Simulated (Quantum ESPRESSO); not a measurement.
# Magnetic state of CaMn2As2 from several starts

Aim: find out which collinear order of CaMn2As2 costs least.

Main program and level: Quantum ESPRESSO 7.5; PBE; plane waves with GBRV 1.5 PBE potentials, no spin-orbit coupling.

## (1) Set-up

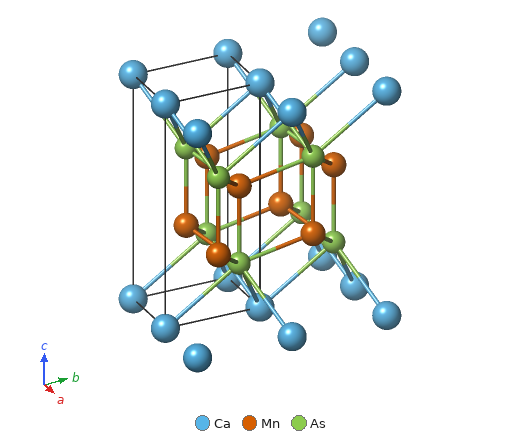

The cell as given, slightly off an axis (calcium blue, manganese orange, arsenic green). 2×2×1 cells are drawn. Bonds to atoms that aren't drawn are left out. Some periodic images of atoms are drawn too.

The cell comes from Materials Project 2023-11-01, a database of computed structures, and need not be the stable phase.

## (2) Run 1 (ferro ++)

The signs are those of the starting moments on the seeded atoms, the atoms that are given a moment.

The input, pw.in:

```
&CONTROL
  calculation = 'scf'
  prefix = 'pwscf'
  outdir = './tmp'
  pseudo_dir = './pseudo'
  disk_io = 'nowf'
  tprnfor = .true.
  tstress = .true.
/
&SYSTEM
  ibrav = 0
  celldm(1) = 8
  nat = 5
  ntyp = 3
  ecutwfc = 40
  ecutrho = 280
  nbnd = 38
  occupations = 'smearing'
  smearing = 'fd'
  degauss = 0.00734986
  nspin = 2
  starting_magnetization(1) = 0
  starting_magnetization(2) = 0.2333
  starting_magnetization(3) = 0
/
&ELECTRONS
  conv_thr = 1d-08
  electron_maxstep = 150
  mixing_beta = 0.3
/
ATOMIC_SPECIES
Ca     40.0780 ca_pbe_v1.uspp.F.UPF
Mn     54.9380 mn_pbe_v1.5.uspp.F.UPF
As     74.9216 as_pbe_v1.uspp.F.UPF
CELL_PARAMETERS alat
   0.9449428353769    0.0000000000000    0.0000000000000
  -0.4724714177002    0.8183445005569    0.0000000000000
   0.0000000000000    0.0000000000000    1.6524556556542
ATOMIC_POSITIONS crystal
Ca      0.0000000000    0.0000000000    0.0000000000
Mn      0.3333333300    0.6666666700    0.6158690000
Mn      0.6666666700    0.3333333300    0.3841310000
As      0.6666666700    0.3333333300    0.7290990000
As      0.3333333300    0.6666666700    0.2709010000
K_POINTS automatic
10 10 6 0 0 0
```

On the command line:

```bash
OMP_NUM_THREADS=1 mpirun -n 8 pw.x -nk 8 -in pw.in > pw.out
```

What it wrote:

```text
Program PWSCF v.7.5 starts

     Message from routine setup:
     using ibrav=0 with symmetry is DISCOURAGED, use correct ibrav instead

     K-points division:     npool     =       8
     Subspace diagonalization in iterative solution of the eigenvalue problem:

     G-vector sticks info
     --------------------
     sticks:   dense  smooth     PW     G-vecs:    dense   smooth      PW
     Sum        1099     637    187                51725    22385    3623

     Using Slab Decomposition

     bravais-lattice index     =            0
     lattice parameter (alat)  =       8.0000  a.u.
     unit-cell volume          =     654.2466 (a.u.)^3
     number of atoms/cell      =            5
     number of atomic types    =            3
     number of electrons       =        50.00
     number of Kohn-Sham states=           38
     kinetic-energy cutoff     =      40.0000  Ry
     charge density cutoff     =     280.0000  Ry
     scf convergence threshold =      1.0E-08
     mixing beta               =       0.3000
     number of iterations used =            8  plain     mixing
     Exchange-correlation= SLA  PW   PBE  PBE
                           (   1   4   3   4   0   0   0)

     celldm(1)=   8.000000  celldm(2)=   0.000000  celldm(3)=   0.000000
     celldm(4)=   0.000000  celldm(5)=   0.000000  celldm(6)=   0.000000

     crystal axes: (cart. coord. in units of alat)
               a(1) = (   0.944943   0.000000   0.000000 )
               a(2) = (  -0.472471   0.818345   0.000000 )
               a(3) = (   0.000000   0.000000   1.652456 )

     reciprocal axes: (cart. coord. in units 2 pi/alat)
               b(1) = (  1.058265  0.610990 -0.000000 )
               b(2) = (  0.000000  1.221979  0.000000 )
               b(3) = (  0.000000 -0.000000  0.605160 )

     PseudoPot. # 1 for Ca read from file:
     ca_pbe_v1.uspp.F.UPF
     Pseudo is Ultrasoft + core correction, Zval = 10.0
     Generated by new atomic code, or converted to UPF format
     Using radial grid of  845 points,  6 beta functions with:
                l(1) =   0
                l(2) =   0
                l(3) =   1
                l(4) =   1
                l(5) =   2
                l(6) =   2
     Q(r) pseudized with  8 coefficients,  rinner =    1.500   1.500   1.500
                                                       1.500   1.500

     PseudoPot. # 2 for Mn read from file:
     mn_pbe_v1.5.uspp.F.UPF
     Pseudo is Ultrasoft + core correction, Zval = 15.0
     Generated by new atomic code, or converted to UPF format
     Using radial grid of  859 points,  6 beta functions with:
                l(1) =   0
                l(2) =   0
                l(3) =   1
                l(4) =   1
                l(5) =   2
                l(6) =   2
     Q(r) pseudized with  8 coefficients,  rinner =    0.950   0.950   0.950
                                                       0.950   0.950

     PseudoPot. # 3 for As read from file:
     as_pbe_v1.uspp.F.UPF
     Pseudo is Ultrasoft + core correction, Zval =  5.0
     Generated by new atomic code, or converted to UPF format
     Using radial grid of  875 points,  6 beta functions with:
                l(1) =   0
                l(2) =   0
                l(3) =   1
                l(4) =   1
                l(5) =   2
                l(6) =   2
     Q(r) pseudized with  8 coefficients,  rinner =    1.300   1.300   1.300
                                                       1.300   1.300

     atomic species   valence    mass     pseudopotential
     Ca               10.00    40.07800     Ca( 1.00)
     Mn               15.00    54.93800     Mn( 1.00)
     As                5.00    74.92160     As( 1.00)

     Starting magnetic structure
     atomic species   magnetization
     Ca              0.000
     Mn              0.233
     As              0.000

     12 Sym. Ops., with inversion, found

   Cartesian axes

     site n.     atom                  positions (alat units)
         1        Ca     tau(   1) = (   0.0000000   0.0000000   0.0000000  )
         2        Mn     tau(   2) = (  -0.0000000   0.5455630   1.0176962  )
         3        Mn     tau(   3) = (   0.4724714   0.2727815   0.6347594  )
         4        As     tau(   4) = (   0.4724714   0.2727815   1.2048038  )
         5        As     tau(   5) = (  -0.0000000   0.5455630   0.4476519  )

     number of k points=    72  Fermi-Dirac smearing, width (Ry)=  0.0073
                       cart. coord. in units 2pi/alat
        k(    1) = (   0.0000000   0.0000000   0.0000000), wk =   0.0016667
        k(    2) = (   0.0000000   0.0000000   0.1008600), wk =   0.0033333
        k(    3) = (   0.0000000   0.0000000   0.2017200), wk =   0.0033333
        k(    4) = (   0.0000000   0.0000000  -0.3025800), wk =   0.0016667
        k(    5) = (   0.0000000   0.1221979   0.0000000), wk =   0.0100000
        [... 67 further k-points ...]

     Dense  grid:    51725 G-vectors     FFT dimensions: (  45,  45,  72)

     Smooth grid:    22385 G-vectors     FFT dimensions: (  32,  32,  54)

     Check: negative core charge=   -0.000021
     Generating pointlists ...
     new r_m :   0.2911 (alat units)  2.3289 (a.u.) for type    1
     new r_m :   0.2351 (alat units)  1.8811 (a.u.) for type    2
     new r_m :   0.2351 (alat units)  1.8811 (a.u.) for type    3

     Initial potential from superposition of free atoms

     starting charge      48.9939, renormalised to      50.0000
     Starting wfcs are   44 randomized atomic wfcs

     Self-consistent Calculation

     iteration #  1     ecut=    40.00 Ry     beta= 0.30
     Davidson diagonalization with overlap
     ethr =  1.00E-02,  avg # of iterations =  2.8

     total energy              =    -577.77569219 Ry
     estimated scf accuracy    <       1.22618904 Ry

     total magnetization       =     5.56 Bohr mag/cell
     absolute magnetization    =     5.89 Bohr mag/cell

     iteration #  2     ecut=    40.00 Ry     beta= 0.30
     Davidson diagonalization with overlap
     ethr =  2.45E-03,  avg # of iterations =  2.2

     total energy              =    -577.88201897 Ry
     estimated scf accuracy    <       1.01480906 Ry

     total magnetization       =     5.11 Bohr mag/cell
     absolute magnetization    =     5.82 Bohr mag/cell

     iteration #  3     ecut=    40.00 Ry     beta= 0.30
     Davidson diagonalization with overlap
     ethr =  2.03E-03,  avg # of iterations =  1.2

     total energy              =    -578.03078449 Ry
     estimated scf accuracy    <       0.20839074 Ry

     total magnetization       =     5.81 Bohr mag/cell
     absolute magnetization    =     6.27 Bohr mag/cell

     [... further iterations left out ...]

     iteration # 11     ecut=    40.00 Ry     beta= 0.30
     Davidson diagonalization with overlap
     ethr =  2.69E-09,  avg # of iterations =  4.2

     total energy              =    -578.06008883 Ry
     estimated scf accuracy    <       0.00000087 Ry

     total magnetization       =     5.34 Bohr mag/cell
     absolute magnetization    =     5.95 Bohr mag/cell

     iteration # 12     ecut=    40.00 Ry     beta= 0.30
     Davidson diagonalization with overlap
     ethr =  1.74E-09,  avg # of iterations =  2.0

     total energy              =    -578.06008919 Ry
     estimated scf accuracy    <       0.00000008 Ry

     total magnetization       =     5.34 Bohr mag/cell
     absolute magnetization    =     5.94 Bohr mag/cell

     iteration # 13     ecut=    40.00 Ry     beta= 0.30
     Davidson diagonalization with overlap
     ethr =  1.55E-10,  avg # of iterations =  3.6

     total energy              =    -578.06008934 Ry
     estimated scf accuracy    <       0.00000006 Ry

     total magnetization       =     5.34 Bohr mag/cell
     absolute magnetization    =     5.94 Bohr mag/cell

     iteration # 14     ecut=    40.00 Ry     beta= 0.30
     Davidson diagonalization with overlap
     ethr =  1.22E-10,  avg # of iterations =  2.0

     Magnetic moment per site  (integrated on atomic sphere of radius R)
     atom   1 (R=0.291)  charge=  8.3982  magn= -0.0005
     atom   2 (R=0.235)  charge= 13.0999  magn=  2.5653
     atom   3 (R=0.235)  charge= 13.0999  magn=  2.5653
     atom   4 (R=0.235)  charge=  2.6798  magn= -0.0897
     atom   5 (R=0.235)  charge=  2.6798  magn= -0.0897

     End of self-consistent calculation

     Number of k-points >= 100: set verbosity='high' to print the bands.

     the Fermi energy is     9.8851 ev

!    total energy              =    -578.06008941 Ry
     estimated scf accuracy    <          1.4E-09 Ry
     smearing contrib. (-TS)   =      -0.00940331 Ry
     internal energy E=F+TS    =    -578.05068610 Ry

     The total energy is F=E-TS. E is the sum of the following terms:
     one-electron contribution =    -352.82354510 Ry
     hartree contribution      =     193.30955246 Ry
     xc contribution           =    -128.46220377 Ry
     ewald contribution        =    -290.07448969 Ry

     total magnetization       =     5.34 Bohr mag/cell
     absolute magnetization    =     5.94 Bohr mag/cell

     convergence has been achieved in  14 iterations

     Forces acting on atoms (cartesian axes, Ry/au):

     atom    1 type  1   force =     0.00000000    0.00000000    0.00000000
     atom    2 type  2   force =     0.00000000    0.00000000   -0.00001616
     atom    3 type  2   force =    -0.00000000   -0.00000000    0.00001616
     atom    4 type  3   force =    -0.00000000   -0.00000000    0.00301053
     atom    5 type  3   force =    -0.00000000   -0.00000000   -0.00301053

     Total force =     0.004258     Total SCF correction =     0.000064

     Computing stress (Cartesian axis) and pressure

          total   stress  (Ry/bohr**3)                   (kbar)     P=        2.49
   0.00001264   0.00000000   0.00000000            1.86        0.00        0.00
   0.00000000   0.00001264   0.00000000            0.00        1.86        0.00
   0.00000000   0.00000000   0.00002550            0.00        0.00        3.75

=------------------------------------------------------------------------------=
   JOB DONE.
=------------------------------------------------------------------------------=
```

Wall time 87 s (8 MPI ranks of Arm Neoverse N1, shared host); peak memory 1.1 GiB; 12 min of CPU time.

Spin moment in the atom's sphere by atom:

```
atom  spin moment in the atom's sphere (μB)
 Ca1                                   0.00
 Mn2                                   2.57
 Mn3                                   2.57
 As4                                  -0.09
 As5                                  -0.09
```

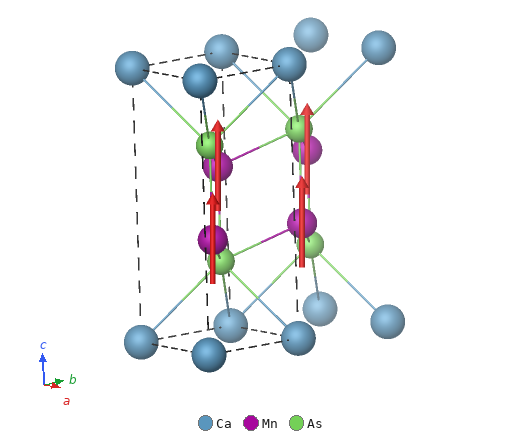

Spin moment in the atom's sphere as arrows, the longest 2.57 μB. Up and down stand for the sign. Arrows give size and sign along the axis of quantisation, drawn up and down the page. Bonds to atoms that aren't drawn are left out. 1×2×1 cells are drawn. Some periodic images of atoms are drawn too.

Numbers from this step:

- smearing term TS: 0.1279 eV
- pressure: 0.249 GPa
- magnetization: 5.336 μB
- absolute magnetization: 5.943 μB
- final state: ferromagnetic

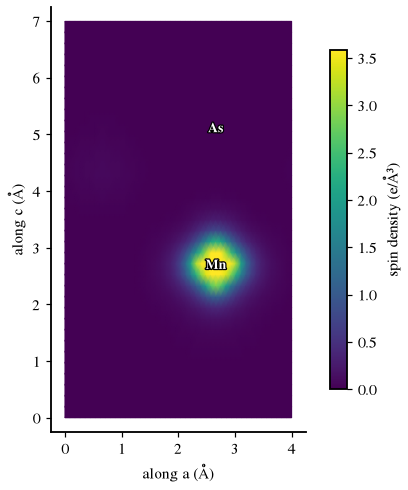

Spin density in the ac plane at fractional y = 0.333, with atoms of Mn and As within 0.2 Å of it.

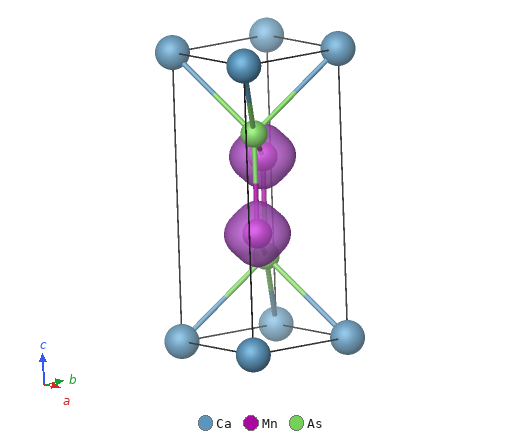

Surface of spin density = 0.3 e/Å³, which holds about 70 % of the integral of its size. Bonds to atoms that aren't drawn are left out.

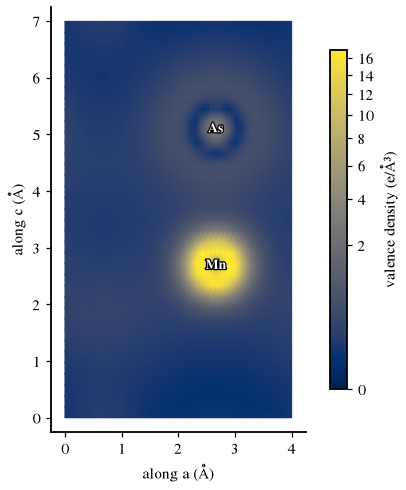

Valence density in the ac plane at fractional y = 0.333, with atoms of Mn and As within 0.2 Å of it. It is the smooth field of the valence electrons, not physical close to the nuclei. The colour scale is stretched toward low values.

(Part 1 of 3 ends here.)

[Logs and program files are shortened in this print: banners, set-up blocks, solver, clock and traceback lines can be left out without a mark of their own.]

[Logs are printed without paths, hosts, clocks, repeated set-up lines and the standing remarks that a program may print on its own settings, such as how far it seeks lower states.]

[Hosts, paths, dates, database ids (printed as entryN), source tags and the programs' standing remarks are cut or masked in the printed files.]

[Where a cell is said to come from a database of computed structures, the database is the Materials Project.]
